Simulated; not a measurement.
**Single-point calculation of Cu**

- system: Cu (8 atoms in the cell)
- method: DFT PBEsol, scalar-relativistic, plane waves, PAW, no spin polarisation

The structure derives from an entry of the Crystallography Open Database. It belongs to a series of runs on one base structure; here: the relaxed cell repeated 8 times.

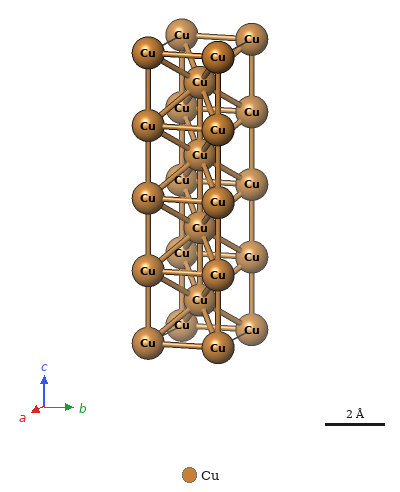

Figure 1. The structure as given in the input (ball-and-stick view of the cell of the calculation, seen slightly off an axis). An atom can appear more than once, as a periodic image.

Key numbers:

| quantity | value |
| --- | --- |
| outcome | converged |
| space group (tolerance 0.01 Å) | Fm-3m (225) |
| electrons treated | 152 |
| free energy | −52710.1982 eV |
| Fermi energy | 17.551 eV |
| gap on the k-point mesh | none (metallic) |
| pressure | 0.03 GPa |
| largest force (length of the vector) | under 0.001 eV/Å |
| hardware | 2 threads of Arm Neoverse V2, 24 GiB of memory available, shared host |
| wall time | 78 s (CPU time 2.6 min) |
| peak memory | 2.3 GiB |

Input:
```yaml
crystal:
  lattice:
    - [3.5633720178, 0.0, 0.0]
    - [0.0, 1.7816860089, -1.7816860089]
    - [0.0, 7.1267440355, 7.1267440355]
  atoms:
    - { symbol: Cu, position: [0.0, 0.0, 0.0] }
    - { symbol: Cu, position: [0.5, 0.5, 0.125] }
    - { symbol: Cu, position: [0.0, 0.0, 0.25] }
    - { symbol: Cu, position: [0.5, 0.5, 0.375] }
    - { symbol: Cu, position: [0.0, 0.0, 0.5] }
    - { symbol: Cu, position: [0.5, 0.5, 0.625] }
    - { symbol: Cu, position: [0.0, 0.0, 0.75] }
    - { symbol: Cu, position: [0.5, 0.5, 0.875] }
basis:
  ecutwfc: 420
kpoints:
  mp_grid: { grid: [17, 23, 6] }
hamiltonian:
  xc: pbesol
scf:
  occupations: { method: gaussian, width: 0.15 }
output:
  forces: true
  stress: true
  eigenvalues: true
```

Command:
```bash
dft run input.yaml --threads 2 --pin off --max-ram 5120MiB --backend cpu --events-out ev --progress --plain --runs-dir out
```

What the program printed:
```
Engine: dft, aarch64-unknown-linux-gnu
Pseudopotentials: kind: paw
Pseudopotential: Cu, paw, valence charge 19, recommended cutoff 420 eV (normal), Cu.paw
Functional definition: PBEsol
  exchange = pbesol_x
  correlation = pbesol_c
Crystal: 8 atoms, lattice volume = 90.493 Å³
Basis set: ecut = 420 eV, 1767 PW (Γ), exchange–correlation on 48×36×144 points (8 copies of the dense FFT grid, shifted against one another)
Bands: 92, of which v1, the nominal top of the filled ones, is band 76 counted from 1 (75 counted from 0)
Symmetry: 64 space group operations
Space group: Fm-3m (ITA 225), of the structure as read, at distance tolerance 4.5e-5 Å
k-points: 432 of 2346
Non-local potential: Cu, projectors of the file, l = 0: 3, l = 1: 2, l = 2: 3, l = 3: 1
PAW form: soft (Blöchl's): semilocal exchange-correlation on the pseudo side does not see the compensation charge
PAW frozen core: Cu, regenerated for the run's functional, and the local potential with it (the file was generated under x = pbe(κ = 0.804, μ = 0.2195149727645171), c = pbe(β = 0.06672455060314922))
PAW one-centre angular grid: Cu, 590 points (default); XC on 64 Gauss nodes
Initial density: superposition of atomic densities (neutral atoms: chi_scale 0, normalization atom), corrected by the library's trained network
Initial wavefunctions: pseudopotential atomic-orbital guess
Functional: x = pbesol(κ = 0.804, μ = 0.12345679012345678), c = pbesol(β = 0.046)
SCF iter   1: F=—  HF=-52710.245394 eV  |F-HF|=—  |Δ(HF+E_count)|=         —  Δρ=2.07e-2  dr2=1.99e-1  ethr=1.77e-3  ⟨swp⟩=4.8  Hψ=124385  notcnv=0  defer=1242
preconditioner: auto → Kerker (q_TF=auto, 2.975 Å⁻¹)  [metal: Δε(μ)=0.005 eV  Ē_g=10.774 eV  σ=0.150 eV  W_gap=0.02  n_scr=32 (ndim 8)  ℏωp=36.6 eV  f_vac=0.000  D(μ)=2.35/eV (n_scr^D=16)]
SCF iter   2: F=—  HF=-52710.201111 eV  |F-HF|=—  |Δ(HF+E_count)|=   4.43e-2  Δρ=2.27e-3  dr2=3.00e-3  ethr=1.31e-4  ⟨swp⟩=2.0  Hψ=65185  notcnv=0  defer=3795
SCF iter   3: F=—  HF=-52710.199350 eV  |F-HF|=—  |Δ(HF+E_count)|=   1.76e-3  Δρ=2.28e-3  dr2=3.06e-3  ethr=1.97e-6  ⟨swp⟩=2.3  Hψ=60462  notcnv=0  defer=3795
SCF iter   4: F=—  HF=-52710.198202 eV  |F-HF|=—  |Δ(HF+E_count)|=   1.15e-3  Δρ=2.35e-4  dr2=1.68e-5  ethr=1.97e-6  ⟨swp⟩=2.1  Hψ=46879  notcnv=0  defer=3795
SCF iter   5: F=—  HF=-52710.198278 eV  |F-HF|=—  |Δ(HF+E_count)|=   7.64e-5  Δρ=5.15e-5  dr2=1.73e-6  ethr=1.10e-8  ⟨swp⟩=2.0  Hψ=68526  notcnv=0  defer=3795
SCF iter   6: F=-52710.198241 eV  HF=-52710.198241 eV  |F-HF|=9.48e-9  |Δ(HF+E_count)|=   3.68e-5  Δρ=9.77e-6  dr2=6.44e-8  ethr=6.58e-11  ⟨swp⟩=7.1  Hψ=195695  notcnv=0
SCF 1 converged in 6 iterations: F = -52710.198241 eV  dr2 = 6.44e-8
  greatest PAW one-centre occupation: 1.000 electrons in one spin orbital (limit 2), on the Cu atom at site 7 (counted from 0), in its partial waves of l = 0
SCF converged after 6 iterations
Free energy (F): -52710.198241 eV
Harris-Foulkes:  -52710.198241 eV  (|F-HF|=9.48e-9)
Internal energy: -52710.172783 eV  (E = F + TS)
E sigma→0 (E₀):  -52710.185512 eV
Entropy (-TS):   -0.025459 eV (-3.182 meV/atom)
Fermi energy:    17.550869 eV
--- Per-component energies (eV) ---
  E_band       = -2763.989959
  E_kinetic    = 2405.157292
  E_local      = -31756.936067  (includes V_loc(G=0)·N_el)
  E_nonlocal   = 3128.246916
  E_hartree    = 13986.861919
  E_xc         = -715.272388
  E_vxc        = -927.196805  (∫ρ·V_xc dr)
  E_paw        = -13006.166391  (= ΣΔE_a)
  E_vpaw       = -3587.025217  (= ΣTr[D̂ρ^β])
  E_aug_tail   = 0.001740  (compensation charges beyond the density's cutoff)
  E_ewald      = -26753.715420
  E_core_change = 1.649618  (= ΣΔE_core)
  E_smearing   = -0.025459  (= −TS)
  E_closure    = 0.000000  (closes the sum)
  Σ components = -52710.198241   (vs F -52710.198241, Δ=0.00e0)
--- Forces (eV/Å), atoms counted from 1 ---
  atom   1  Cu     0.00000000    -0.00000000     0.00000000
  atom   2  Cu     0.00000000    -0.00000000     0.00000000
  atom   3  Cu     0.00000000     0.00000000     0.00000000
  atom   4  Cu    -0.00000000     0.00000000     0.00000000
  atom   5  Cu     0.00000000     0.00000000     0.00000000
  atom   6  Cu     0.00000000     0.00000000    -0.00000000
  atom   7  Cu     0.00000000    -0.00000000    -0.00000000
  atom   8  Cu     0.00000000    -0.00000000     0.00000000
  max |Σ_I F_I| component: 1.02e-26 eV/Å
--- Stress (GPa, compression-positive) ---
        0.070909      -0.000000       0.000000
        0.000000       0.005149       0.097733
        0.000000       0.097733       0.005149
  P = ⅓ Tr σ = 0.0271 GPa (0.271 kbar)
--- Band table (eV; the first three rows and the last of 432) ---
  k-point 0: bands = ["-94.8301", "-94.8238", "-94.8238", "-94.8130", "-94.8130", "-94.8078", "-94.8078", "-94.8073", "-52.4036", "-52.3827", "-52.3827", "-52.3728", "-52.3728", "-52.3562", "-52.3562", "-52.3363", "-52.3363", "-52.3314", "-52.3295", "-52.3216", "-52.3216", "-52.3215", "-52.3215", "-52.3015", "-52.3015", "-52.2961", "-52.2961", "-52.2867", "-52.2867", "-52.2822", "-52.2812", "-52.2803", "7.7485", "9.2604", "9.2604", "12.3802", "12.5596", "12.5596", "12.8775", "13.0036", "13.0036", "13.2516", "13.2516", "13.8348", "13.8348", "14.0608", "14.0608", "14.0771", "14.0771", "14.3909", "14.3912", "14.3918", "14.5776", "14.5776", "14.6505", "14.6505", "14.6629", "14.6629", "14.9353", "14.9353", "15.0670", "15.0670", "15.2841", "15.2841", "15.2933", "15.2933", "15.4348", "15.4348", "15.4761", "15.4761", "15.8467", "15.8467", "15.8921", "16.0604", "16.0614", "17.2631", "17.2631", "18.9056", "21.9180", "21.9180", "23.3844", "23.3844", "24.9274", "25.6476", "25.6476", "27.4702", "27.4702", "28.7292", "28.7292", "30.8432", "30.8433", "32.9960"]
  k-point 1: bands = ["-94.8298", "-94.8256", "-94.8220", "-94.8145", "-94.8116", "-94.8082", "-94.8076", "-94.8073", "-52.4030", "-52.3887", "-52.3759", "-52.3748", "-52.3684", "-52.3626", "-52.3496", "-52.3444", "-52.3327", "-52.3311", "-52.3305", "-52.3285", "-52.3244", "-52.3185", "-52.3106", "-52.3048", "-52.3013", "-52.2984", "-52.2915", "-52.2885", "-52.2853", "-52.2823", "-52.2817", "-52.2816", "7.7922", "8.8125", "9.7711", "12.0772", "12.4013", "12.8416", "12.8901", "12.9272", "13.1568", "13.1617", "13.3420", "13.8203", "13.8810", "13.9090", "13.9989", "14.1569", "14.2001", "14.3809", "14.3989", "14.4019", "14.4238", "14.5586", "14.5637", "14.5836", "14.7524", "14.9090", "14.9158", "14.9756", "15.0140", "15.1228", "15.1735", "15.2852", "15.2940", "15.3198", "15.3848", "15.3926", "15.5504", "15.6143", "15.7723", "15.8759", "15.9108", "15.9777", "16.0543", "16.7453", "17.9317", "19.0340", "21.1709", "22.0802", "22.7213", "24.6935", "24.9418", "25.5040", "25.9259", "26.4273", "27.9627", "28.5574", "29.6018", "30.3247", "30.9067", "32.3641"]
  k-point 2: bands = ["-94.8293", "-94.8271", "-94.8201", "-94.8163", "-94.8104", "-94.8087", "-94.8074", "-94.8073", "-52.4011", "-52.3939", "-52.3746", "-52.3685", "-52.3681", "-52.3619", "-52.3526", "-52.3436", "-52.3432", "-52.3332", "-52.3302", "-52.3268", "-52.3209", "-52.3151", "-52.3082", "-52.3072", "-52.3006", "-52.2955", "-52.2905", "-52.2878", "-52.2857", "-52.2841", "-52.2828", "-52.2827", "7.9227", "8.4364", "10.3316", "11.5172", "12.4634", "12.6911", "12.9274", "13.0657", "13.1642", "13.2736", "13.4433", "13.7489", "13.8340", "13.9284", "13.9616", "14.2325", "14.2326", "14.3234", "14.3488", "14.4229", "14.4322", "14.5070", "14.5163", "14.5253", "14.8503", "14.9163", "14.9686", "15.0363", "15.0630", "15.1767", "15.1920", "15.2118", "15.2615", "15.2975", "15.3329", "15.4973", "15.6595", "15.6885", "15.7635", "15.8018", "15.8288", "15.9641", "16.0361", "16.3493", "18.7619", "19.3817", "20.4876", "20.8583", "23.5760", "24.9854", "25.1376", "25.4302", "26.2913", "26.3328", "27.3031", "29.1488", "29.6889", "30.5775", "31.0958", "31.8314"]
  k-point 431: bands = ["-94.8122", "-94.8122", "-94.8121", "-94.8121", "-94.8082", "-94.8082", "-94.8081", "-94.8081", "-52.4058", "-52.4058", "-52.4054", "-52.4054", "-52.3779", "-52.3779", "-52.3774", "-52.3774", "-52.3569", "-52.3569", "-52.3557", "-52.3557", "-52.3232", "-52.3232", "-52.3230", "-52.3230", "-52.3101", "-52.3101", "-52.3092", "-52.3092", "-52.3035", "-52.3035", "-52.3034", "-52.3034", "12.3996", "12.3996", "12.4230", "12.4230", "13.3019", "13.3019", "13.3138", "13.3138", "13.5479", "13.5479", "13.5752", "13.5752", "13.9537", "13.9537", "13.9843", "13.9843", "14.1838", "14.1838", "14.1946", "14.1946", "14.5030", "14.5030", "14.5061", "14.5061", "14.9178", "14.9178", "14.9249", "14.9249", "15.2099", "15.2099", "15.2158", "15.2158", "15.8809", "15.8809", "15.8825", "15.8825", "15.9156", "15.9156", "15.9158", "15.9158", "17.5852", "17.5852", "17.7441", "17.7441", "21.4797", "21.4797", "21.6003", "21.6003", "21.7742", "21.7742", "21.9448", "21.9448", "22.8600", "22.8600", "23.3508", "23.3508", "27.8392", "27.8392", "28.3208", "28.3208"]
```
